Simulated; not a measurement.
**B_i (6-fold void) in BP (F-43m), charge +3**

One charge state (+3) of a self-interstitial in BP (F-43m), run in a cell of 54 host atoms with 1 B put in.

Main program and level: unnamed code; plane-wave PAW DFT, r2SCAN; relaxation and single points of a defect supercell at fixed charge in a uniform background.

## 1. Set-up

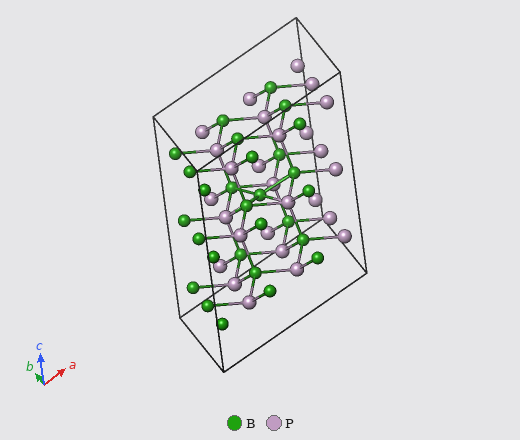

The starting structure, seen slightly off an axis (boron green, phosphorus pink). Bonds to atoms that aren't drawn are left out.

The cell holds 55 atoms: 28 B and 27 P. Cell: a = 9.623 Å, b = 9.623 Å, c = 9.623 Å, α = 60.0°, β = 60.0°, γ = 60.0°. It derives from BP (space group F-43m). Nearest the centre at fractional (0.792, 0.125, 0.292): B55 at 0.00 Å, P38 at 1.88 Å, B3 at 1.88 Å, B45 at 1.88 Å, P50 at 1.88 Å, P20 at 1.88 Å, B39 at 1.88 Å, P52 at 2.95 Å. The cell carries charge +3.

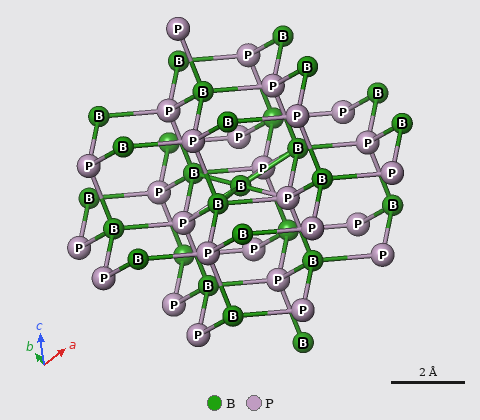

The atoms within 5 Å of the centre.

Coordinates:

```xyz
55
Lattice="0.0000 6.8046 6.8046 6.8046 0.0000 6.8046 6.8046 6.8046 0.0000" Properties=species:S:1:pos:R:3 pbc="T T T"
B     0.0000    0.0000    0.0000
P     3.4023    3.4023    3.4023
B     2.2682    2.2682    0.0000
P     5.6705    5.6705    3.4023
B     4.5364    4.5364    0.0000
P     7.9386    7.9386    3.4023
B     2.2682    0.0000    2.2682
P     5.6705    3.4023    5.6705
B     4.5364    2.2682    2.2682
P     7.9386    5.6705    5.6705
B     6.8046    4.5364    2.2682
P    10.2068    7.9386    5.6705
B     4.5364    0.0000    4.5364
P     7.9386    3.4023    7.9386
B     6.8046    2.2682    4.5364
P    10.2068    5.6705    7.9386
B     9.0727    4.5364    4.5364
P    12.4750    7.9386    7.9386
B     0.0000    2.2682    2.2682
P     3.4023    5.6705    5.6705
B     2.2682    4.5364    2.2682
P     5.6705    7.9386    5.6705
B     4.5364    6.8046    2.2682
P     7.9386   10.2068    5.6705
B     2.2682    2.2682    4.5364
P     5.6705    5.6705    7.9386
B     4.5364    4.5364    4.5364
P     7.9386    7.9386    7.9386
B     6.8046    6.8046    4.5364
P    10.2068   10.2068    7.9386
B     4.5364    2.2682    6.8046
P     7.9386    5.6705   10.2068
B     6.8046    4.5364    6.8046
P    10.2068    7.9386   10.2068
B     9.0727    6.8046    6.8046
P    12.4750   10.2068   10.2068
B     0.0000    4.5364    4.5364
P     3.4023    7.9386    7.9386
B     2.2682    6.8046    4.5364
P     5.6705   10.2068    7.9386
B     4.5364    9.0727    4.5364
P     7.9386   12.4750    7.9386
B     2.2682    4.5364    6.8046
P     5.6705    7.9386   10.2068
B     4.5364    6.8046    6.8046
P     7.9386   10.2068   10.2068
B     6.8046    9.0727    6.8046
P    10.2068   12.4750   10.2068
B     4.5364    4.5364    9.0727
P     7.9386    7.9386   12.4750
B     6.8046    6.8046    9.0727
P    10.2068   10.2068   12.4750
B     9.0727    9.0727    9.0727
P    12.4750   12.4750   12.4750
B     2.8352    7.3716    6.2375
```

The host's dielectric constants go in as inputs: 9.31 for the electrons alone, 9.42 with the ions, computed on the host (DFPT, PBEsol, on the r2SCAN cell), and a cell off the functional's own equilibrium shifts the ionic part.

The cell's shortest repeat is 9.6 Å.

The total moment is held at 2 μB.

## 2. Relaxation, r2SCAN

Random displacements of about 0.05 Å break the site symmetry at the start, so that the relaxation can reach a distorted minimum if there is one. Forces are taken on a 2×2×2 shifted mesh. The cell holds 3 electrons fewer than the neutral one, with a uniform background that keeps it neutral on the whole. The moment is locked at 2 μB to get this spin state; other moments, where tried, are runs of their own.

The input, qp3_M2.relax/input.yaml:

```yaml
crystal:
  lattice:
    - [0.0, 2.26818541, 2.26818541]
    - [2.26818541, 0.0, 2.26818541]
    - [2.26818541, 2.26818541, 0.0]
  atoms:
    - { symbol: B, position: [0.0, 0.0, 0.0] }
    - { symbol: P, position: [0.75, 0.75, 0.75] }
  supercell: [3, 3, 3]
  defects:
    - { interstitial: { symbol: B, position: [0.791667, 0.125, 0.291667] } }
total_charge: 3
basis:
  ecutwfc: 500
  xc_grid: 2
hamiltonian:
  xc: r2scan
  pseudopotentials: { kind: paw, paw: { folder: soft_1 } }
kpoints:
  mp_grid: { grid: [2, 2, 2], shift: [0.5, 0.5, 0.5] }
magnetization:
  spin_polarized: true
  initial_magnetization: 2
  spin_locking: { lock_magnetization: hard }
scf:
  occupations: { method: fixed }
  max_iter: 80
output:
  forces: true
  charged_corrections: { epsilon: 9.31, static_epsilon: 9.42 }
relax:
  f_tol: 0.02
  max_steps: 80
  random_displacement: { amplitude: 0.05, seed: 1401 }
checkpoint:
  write: "../qp3_M2.relax.run"
  compress: false
  write_wavefunctions: true
  write_every: 100000
```

Started as:

```bash
dft run input.yaml --threads 4 --pin off --max-ram 7536MiB --backend cpu --events-out ev --progress --plain --runs-dir out
```

Numbers of over 12 decimals in the logs are rounded to 6 here.

The log of the run:

```text
[... repeated set-up lines and file paths are left out, and long positions are rounded to six places ...]
Warning: This run holds its total moment fixed (magnetization.spin_locking.lock_magnetization: hard) and mixes its density by anderson or broyden (scf.mixing.algorithm, typed or taken by auto). [...]
Engine: dft, x86_64-unknown-linux-gnu
Pseudopotentials: kind: paw
Pseudopotential: B, paw, valence charge 3, recommended cutoff 500 eV (meta_gga), soft_1/B.paw
Pseudopotential: P, paw, valence charge 5, recommended cutoff 500 eV (meta_gga), soft_1/P.paw
Functional definition: r2SCAN
  parameter k0 = 0.174
  parameter k1 = 0.065
  parameter a1 = 4.9479
  exchange = r2scan_x(k0 = k0, k1 = k1, a1 = a1)
  correlation = r2scan_c
Crystal: 55 atoms, lattice volume = 630.129 Å³
Basis set: ecut = 500 eV, 16049 PW (Γ), exchange–correlation on 144×144×144 points (8 copies of the dense FFT grid, shifted against one another)
Bands: 164, of which v1, the nominal top of the filled ones, is band 108 counted from 1 (107 counted from 0)
Symmetry: 1 space group operations
k-points: 4 of 8 (time reversal used)
Non-local potential: B, projectors of the file, l = 0: 2, l = 1: 2, l = 2: 1
Non-local potential: P, projectors of the file, l = 0: 2, l = 1: 2, l = 2: 1
PAW form: soft (Blöchl's): semilocal exchange-correlation on the pseudo side does not see the compensation charge
PAW frozen core: B, regenerated for the run's functional (the file was generated under x = pbe(κ = 0.804, μ = 0.219515), c = pbe(β = 0.066725))
PAW frozen core: P, regenerated for the run's functional (the file was generated under x = pbe(κ = 0.804, μ = 0.219515), c = pbe(β = 0.066725))
PAW one-centre angular grid: B, 302 points (default); XC on 223 of its mesh's 2233 points in the sphere
PAW one-centre angular grid: P, 302 points (default); XC on 160 Gauss nodes
Initial density: superposition of atomic densities (chi_scale 0.1, normalization cell)
Starting moments: Σ|m| = 2 μB on 55 of 55 sites
Initial wavefunctions: pseudopotential atomic-orbital guess
Functional: x = r2scan, c = r2scan; τ floored in thin density (d = 2e-4 eV/Å³)
SCF iter   1: F=—  HF=-24937.076448 eV  |F-HF|=—  |Δ(HF+E_count)|=         —  Δρ=4.30e-2 (↑4.30e-2 ↓4.17e-2)  dr2=4.90e1  dr2_τ=1.38e0  dr2_m=5.91e-2  M=2.000 μB ∫|m|=2.000 μB  β_m=1.20  ethr=3.10e-3  ⟨swp⟩=6.0  Hψ=5181  notcnv=0  defer=416
preconditioner: auto → Resta (q_TF=auto, 2.282 Å⁻¹)  ε∞=4.5  [insulator: Δε(μ)=0.109 eV  Ē_g=11.667 eV  n_scr=136 (ndim 8)  ℏωp=21.7 eV  f_vac=0.000  ε∞_Penn≈4.5]
spin=Collinear: Resta preconditioning applied to the charge; magnetization (m = ρ↑ − ρ↓) channel mixes plain (no charge-response kernel on spin).
SCF iter   2: F=—  HF=-24930.481532 eV  |F-HF|=—  |Δ(HF+E_count)|=    6.59e0  Δρ=2.95e-2 (↑2.95e-2 ↓2.94e-2)  dr2=2.25e1  dr2_τ=4.74e-2  dr2_m=8.15e-3  M=2.000 μB ∫|m|=2.090 μB  β_m=1.20  ethr=3.10e-3  ⟨swp⟩=2.5  Hψ=2235  notcnv=0  defer=429  κ⁻¹=1.0e0(r=1)
SCF iter   3: F=—  HF=-24927.105349 eV  |F-HF|=—  |Δ(HF+E_count)|=    3.38e0  Δρ=1.04e-2 (↑1.03e-2 ↓1.04e-2)  dr2=2.53e0  dr2_τ=1.04e-2  dr2_m=1.00e-2  M=2.000 μB ∫|m|=2.194 μB  β_m=1.20  ethr=3.10e-3  ⟨swp⟩=3.1  Hψ=1813  notcnv=0  defer=431  κ⁻¹=6.4e-2(r=2)
SCF iter   4: F=—  HF=-24927.061494 eV  |F-HF|=—  |Δ(HF+E_count)|=   4.39e-2  Δρ=5.06e-3 (↑5.06e-3 ↓5.03e-3)  dr2=6.86e-1  dr2_τ=1.93e-3  dr2_m=2.40e-4  M=2.000 μB ∫|m|=2.146 μB  β_m=1.20  ethr=1.17e-3  ⟨swp⟩=3.4  Hψ=1829  notcnv=0  defer=432  κ⁻¹=7.8e-3(r=3)
SCF iter   5: F=—  HF=-24927.027070 eV  |F-HF|=—  |Δ(HF+E_count)|=   3.44e-2  Δρ=1.15e-3 (↑1.09e-3 ↓1.15e-3)  dr2=2.24e-2  dr2_τ=4.91e-4  dr2_m=1.24e-3  M=2.000 μB ∫|m|=2.105 μB  β_m=1.20  ethr=3.17e-4  ⟨swp⟩=3.4  Hψ=2025  notcnv=0  defer=432  κ⁻¹=7.4e-4(r=4)
SCF iter   6: F=—  HF=-24927.039086 eV  |F-HF|=—  |Δ(HF+E_count)|=   1.20e-2  Δρ=7.39e-4 (↑7.39e-4 ↓7.31e-4)  dr2=7.37e-3  dr2_τ=1.93e-4  dr2_m=3.53e-5  M=2.000 μB ∫|m|=2.125 μB  β_m=1.20  ethr=1.04e-5  ⟨swp⟩=3.5  Hψ=1811  notcnv=0  defer=432  κ⁻¹=9.2e-5(r=5)
SCF iter   7: F=—  HF=-24927.042298 eV  |F-HF|=—  |Δ(HF+E_count)|=   3.21e-3  Δρ=3.09e-4 (↑2.81e-4 ↓3.09e-4)  dr2=1.03e-3  dr2_τ=3.13e-5  dr2_m=5.08e-5  M=2.000 μB ∫|m|=2.134 μB  β_m=1.20  ethr=3.41e-6  ⟨swp⟩=2.9  Hψ=2119  notcnv=0  defer=432  κ⁻¹=2.3e-5(r=6)
SCF iter   8: F=—  HF=-24927.043094 eV  |F-HF|=—  |Δ(HF+E_count)|=   7.95e-4  Δρ=1.25e-4 (↑1.12e-4 ↓1.25e-4)  dr2=2.26e-4  dr2_τ=2.41e-6  dr2_m=4.59e-6  M=2.000 μB ∫|m|=2.130 μB  β_m=1.20  ethr=4.75e-7  ⟨swp⟩=2.9  Hψ=1782  notcnv=0  defer=432  κ⁻¹=6.3e-6(r=7)
SCF iter   9: F=—  HF=-24927.043220 eV  |F-HF|=—  |Δ(HF+E_count)|=   1.26e-4  Δρ=3.74e-5 (↑3.74e-5 ↓3.22e-5)  dr2=1.93e-5  dr2_τ=2.20e-7  dr2_m=9.13e-7  M=2.000 μB ∫|m|=2.127 μB  β_m=1.20  ethr=1.05e-7  ⟨swp⟩=2.5  Hψ=1881  notcnv=0  defer=432  κ⁻¹=1.1e-6(r=8)
SCF iter  10: F=—  HF=-24927.043229 eV  |F-HF|=—  |Δ(HF+E_count)|=   9.30e-6  Δρ=1.32e-5 (↑1.32e-5 ↓1.23e-5)  dr2=3.59e-6  dr2_τ=1.07e-7  dr2_m=6.65e-8  M=2.000 μB ∫|m|=2.127 μB  β_m=1.20  ethr=4.63e-9  ⟨swp⟩=4.5  Hψ=3704  notcnv=0  κ⁻¹=1.8e-7(r=8)
SCF iter  11: F=-24927.043227 eV  HF=-24927.043227 eV  |F-HF|=3.94e-7  |Δ(HF+E_count)|=   1.39e-6  Δρ=5.66e-6 (↑5.60e-6 ↓5.66e-6)  dr2=5.29e-7  dr2_τ=3.60e-8  dr2_m=2.57e-8  M=2.000 μB ∫|m|=2.128 μB  ethr=1.66e-9  ⟨swp⟩=3.5  Hψ=3079  notcnv=0
SCF 1 converged in 11 iterations: F = -24927.043227 eV  dr2 = 5.29e-7
  greatest PAW one-centre occupation: 0.766 electrons in one spin orbital (limit 2), on the P atom at site 33 (counted from 0), in its partial waves of l = 0
relax step   1: F+E_penalty+E_count = -24927.04322705 eV  Δ(F+E_penalty+E_count) = +0.000e0 eV  max|allowed force component| = 3.960e0 eV/Å  Δτ_max = 0.0000 Å  (11 SCF iters, dr2 threshold 1.00e-5 eV, accepted)
[... the SCF cycles and remarks between the steps are left out from here to the last step ...]
relax step   2: F+E_penalty+E_count = -24929.16695161 eV  Δ(F+E_penalty+E_count) = -2.124e0 eV  max|allowed force component| = 1.787e0 eV/Å  Δτ_max = 0.1043 Å  (8 SCF iters, dr2 threshold 1.00e-4 eV, accepted)
relax step   3: F+E_penalty+E_count = -24929.70682887 eV  Δ(F+E_penalty+E_count) = -5.399e-1 eV  max|allowed force component| = 3.119e-1 eV/Å  Δτ_max = 0.2000 Å  (8 SCF iters, dr2 threshold 1.00e-4 eV, accepted)
relax step   4: F+E_penalty+E_count = -24929.69992005 eV  Δ(F+E_penalty+E_count) = +6.909e-3 eV  max|allowed force component| = 2.407e-1 eV/Å  Δτ_max = 0.0655 Å  (9 SCF iters, dr2 threshold 6.08e-6 eV, rejected (line search))
[...]
SCF iter   4: F=—  HF=-24929.720240 eV  |F-HF|=—  |Δ(HF+E_count)|=   2.07e-4  Δρ=1.95e-5 (↑1.95e-5 ↓1.68e-5)  dr2=5.20e-6  dr2_τ=2.41e-8  dr2_m=5.91e-7  M=2.000 μB ∫|m|=2.108 μB  β_m=1.20  ethr=4.04e-8  ⟨swp⟩=2.5  Hψ=1634  notcnv=0  defer=432  κ⁻¹=1.5e-2(r=3)
SCF iter   5: F=—  HF=-24929.720243 eV  |F-HF|=—  |Δ(HF+E_count)|=   3.73e-6  Δρ=1.08e-5 (↑1.08e-5 ↓9.25e-6)  dr2=1.81e-6  dr2_τ=4.38e-9  dr2_m=3.13e-8  M=2.000 μB ∫|m|=2.107 μB  β_m=1.20  ethr=2.41e-9  ⟨swp⟩=2.6  Hψ=1775  notcnv=0  defer=432  κ⁻¹=2.3e-3(r=4)
SCF iter   6: F=—  HF=-24929.720243 eV  |F-HF|=—  |Δ(HF+E_count)|=   1.02e-7  Δρ=6.11e-6 (↑5.16e-6 ↓6.11e-6)  dr2=5.50e-7  dr2_τ=2.00e-9  dr2_m=8.64e-9  M=2.000 μB ∫|m|=2.107 μB  β_m=1.20  ethr=8.37e-10  ⟨swp⟩=2.0  Hψ=1664  notcnv=0  defer=432  κ⁻¹=1.0e-3(r=5)
SCF iter   7: F=—  HF=-24929.720244 eV  |F-HF|=—  |Δ(HF+E_count)|=   1.77e-7  Δρ=1.84e-6 (↑1.84e-6 ↓1.84e-6)  dr2=4.96e-8  dr2_τ=2.49e-10  dr2_m=6.38e-9  M=2.000 μB ∫|m|=2.107 μB  β_m=1.20  ethr=4.63e-11  ⟨swp⟩=3.0  Hψ=4162  notcnv=0  κ⁻¹=9.7e-5(r=6)
SCF iter   8: F=—  HF=-24929.720244 eV  |F-HF|=—  |Δ(HF+E_count)|=   4.76e-8  Δρ=1.12e-6 (↑1.12e-6 ↓9.23e-7)  dr2=2.30e-8  dr2_τ=6.24e-11  dr2_m=6.52e-10  M=2.000 μB ∫|m|=2.107 μB  β_m=1.20  ethr=2.30e-11  ⟨swp⟩=4.5  Hψ=3617  notcnv=0  κ⁻¹=1.8e-5(r=7)
SCF iter   9: F=-24929.720244 eV  HF=-24929.720244 eV  |F-HF|=2.16e-9  |Δ(HF+E_count)|=   6.03e-9  Δρ=4.57e-7 (↑4.10e-7 ↓4.57e-7)  dr2=3.13e-9  dr2_τ=1.90e-11  dr2_m=2.26e-10  M=2.000 μB ∫|m|=2.107 μB  ethr=1.06e-11  ⟨swp⟩=3.6  Hψ=3077  notcnv=0
SCF 6 converged in 9 iterations: F = -24929.720244 eV  dr2 = 3.13e-9
relax step   6: F+E_penalty+E_count = -24929.72024372 eV  Δ(F+E_penalty+E_count) = -1.917e-3 eV  max|allowed force component| = 1.730e-2 eV/Å  Δτ_max = 0.0058 Å  (9 SCF iters, accepted)
NSCF: frozen V_eff on 4 k-points
the band table was solved once a step of the walk had ended and its energy, with any forces and stress, was formed, with the checks that follow a solve (8212 applications of the Hamiltonian). They found nothing against the state; [...]
iter 1 solved again at ethr=1.45e-12 eV; its pass at ethr=3.10e-3 eV (dr2=3.13e-9 eV) is discarded
SCF iter   1: F=—  HF=-24929.720244 eV  |F-HF|=—  |Δ(HF+E_count)|=         —  Δρ=4.56e-7 (↑4.09e-7 ↓4.56e-7)  dr2=3.12e-9  dr2_τ=1.89e-11  dr2_m=2.25e-10  M=2.000 μB ∫|m|=2.107 μB  β_m=1.20  ethr=1.45e-12  ⟨swp⟩=2.1  Hψ=4521  notcnv=0
SCF iter   2: F=-24929.720244 eV  HF=-24929.720244 eV  |F-HF|=1.08e-9  |Δ(HF+E_count)|=   1.91e-9  Δρ=3.05e-7 (↑3.01e-7 ↓3.05e-7)  dr2=1.72e-9  dr2_τ=6.50e-12  dr2_m=3.18e-11  M=2.000 μB ∫|m|=2.107 μB  ethr=1.45e-12  ⟨swp⟩=2.5  Hψ=2214  notcnv=0
SCF 7 converged in 2 iterations: F = -24929.720244 eV  dr2 = 1.72e-9
NSCF: frozen V_eff on 4 k-points
the band table was solved once a step of the walk had ended and its energy, with any forces and stress, was formed, with the checks that follow a solve (4912 applications of the Hamiltonian). They found nothing against the state; [...]
SCF converged after 2 iterations
Stability not checked: this state was not tested for a lower state beside it, because the mixer in use, unlike msr1, does not test its closes by its own steps (another_mixer; see scf.mixing.algorithm and scf.lower_state_search)
Magnetization: 2.0000 μB (109.0000 up, 107.0000 down)
Absolute magnetization: 2.1096 μB (∫|ρ↑−ρ↓|, with the PAW one-centre terms)
Spin contamination: 0.0107 ħ² per cell (⟨S²⟩ above its minimum at these occupations)
Per-site moments (μB) at R_I (Å): [(0.023170, 0.798405), (0.00738695, 0.808444), (0.010021, 0.763736), [... 52 left out ...]
Free energy (F): -24929.720244 eV
Harris-Foulkes:  -24929.720244 eV  (|F-HF|=1.08e-9)
Internal energy: -24929.720244 eV  (E = F + TS)
E sigma→0 (E₀):  -24929.720244 eV
Fermi energy:    9.161461 (↑ 9.243225, ↓ 9.079697) eV
--- Per-component energies (eV) ---
  E_band       = 520.361929
  E_kinetic    = 3258.557221
  E_local      = -1636.261481  (includes V_loc(G=0)·N_el)
  E_nonlocal   = 1048.785744
  E_hartree    = 466.144338
  E_xc         = -2740.655852
  E_vxc        = -2939.949829  (∫ρ·V_xc dr)
  E_paw        = -17508.913309  (= ΣΔE_a)
  E_vpaw       = -276.419553  (= ΣTr[D̂ρ^β])
  E_aug_tail   = 0.000008  (compensation charges beyond the density's cutoff)
  E_vtau       = 133.361133  (kinetic-family band-sum trace: ∫τ·v_τ [+ j·A + Jᵃ·Aᵃ] dr)
  E_ewald      = -7814.407788
  E_core_change = -2.969123  (= ΣΔE_core)
  E_smearing   = -0.000000  (= −TS)
  E_closure    = 0.000000  (closes the sum)
  E_deformation_potential = 49.386443  (in the stress; not in F)
  Σ components = -24929.720244   (vs F -24929.720244, Δ=0.00e0)
--- Forces (eV/Å), atoms counted from 1 ---
  atom   1  B     -0.00367872     0.00410537     0.00083341
  atom   2  P      0.00541306    -0.00091976     0.00259167
  atom   3  B      0.00954964    -0.00455248    -0.00431457
  [... 16 atoms left out ...]
  atom  20  P      0.00508345    -0.01726376    -0.01031062
  [... 1 atom left out ...]
  atom  22  P      0.00802562    -0.00036267     0.00030349
  [... 15 atoms left out ...]
  atom  38  P      0.01167573     0.00112641     0.00852160
  atom  39  B     -0.00872954     0.00603315     0.00299107
  [... 1 atom left out ...]
  atom  41  B     -0.00139918     0.00390840    -0.00199502
  [... 3 atoms left out ...]
  atom  45  B     -0.00906806     0.00576551     0.00068908
  [... 4 atoms left out ...]
  atom  50  P     -0.00628537    -0.00801161    -0.01117132
  [... 1 atom left out ...]
  atom  52  P      0.00629241    -0.00149397    -0.00252077
  [... 2 atoms left out ...]
  atom  55  B      0.00053285     0.01169535     0.00397483
  max |Σ_I F_I| component: 1.75e-3 eV/Å
--- Charged-cell corrections in eV (Makov–Payne, q = +3.000 e, ε = 9.420) ---
  F (periodic)     = -24929.720244  (uncorrected; the corrections below are reported, never added to it)
  E_corr1          = +2.317447  (monopole, q²α_M/2εL)
  F Makov-Payne    = -24927.402796  (F + E_corr1; no measured alignment; for a localised charge, not one spread in a band: unchecked)
  no potential alignment in this run, which stands beside a crystal: run the host's input off dft write-host-input, and read the two finished runs by dft place-levels (neither reads a slab, a wire or a sheet, whose cell leaves a vacuum)
--- Band table (eV; the first three rows and the last of 8) ---
  k-point 0 ↑: bands = ["-7.3816", "-6.2433", "-5.5993", "-5.3922", [... 156 left out ...] "15.5814", "15.7256", "16.2580", "16.5179"]
  k-point 1 ↑: bands = ["-7.2851", "-6.2280", "-5.9524", "-5.6049", [... 156 left out ...] "15.7550", "15.7920", "15.8821", "15.8866"]
  [... further k-points left out ...]
--- Relaxed structure (6 steps of the walk, 5 accepted, 0 SCFs on fresh bases) ---
  F+E_penalty+E_count = -24929.72024372 eV   max|allowed force component| = 1.730e-2 eV/Å
  atoms:
    - { symbol: B, position: [0.002234, 0.001395, -0.006915] }
    - { symbol: P, position: [0.250399, 0.250082, 0.249140] }
    - { symbol: B, position: [-0.004137, -0.001083, 0.339039] }
    [... 16 atoms left out ...]
    - { symbol: P, position: [0.578166, 0.258469, 0.239275] }
    [... 1 atom left out ...]
    - { symbol: P, position: [0.581101, 0.248909, 0.588980] }
    [... 15 atoms left out ...]
    - { symbol: P, position: [0.924382, 0.258198, 0.239101] }
    - { symbol: B, position: [0.665043, -0.000810, 0.339265] }
    [... 1 atom left out ...]
    - { symbol: B, position: [0.664465, -0.001532, 0.671277] }
    [... 3 atoms left out ...]
    - { symbol: B, position: [0.664912, 0.329758, 0.339162] }
    [... 4 atoms left out ...]
    - { symbol: P, position: [0.924553, 0.912150, 0.239303] }
    [... 1 atom left out ...]
    - { symbol: P, position: [0.915013, 0.915103, 0.588903] }
    [... 2 atoms left out ...]
    - { symbol: B, position: [0.785002, 0.119165, 0.310159] }
```

The job ended after 8 min (4 threads of Intel Xeon Platinum 8259CL at 2.50GHz (Skylake/Cascade Lake), shared host; peak memory 3.6 GiB; 29 min of CPU time).

(Continued in part 2 of 2.)

[Logs are printed without paths, hosts, clocks, repeated set-up lines and the standing remarks that a program may print on its own settings, such as how far it seeks lower states.]

[Hosts, paths, dates, database ids (printed as entryN), source tags and the programs' standing remarks are cut or masked in the printed files.]

[A defect's name tells the site on which it was built; relaxed atoms can leave that site.]

[For some hosts the program warned that the k-mesh of the response run may be too coarse for force constants and the static dielectric constant; such warnings are not shown here.]
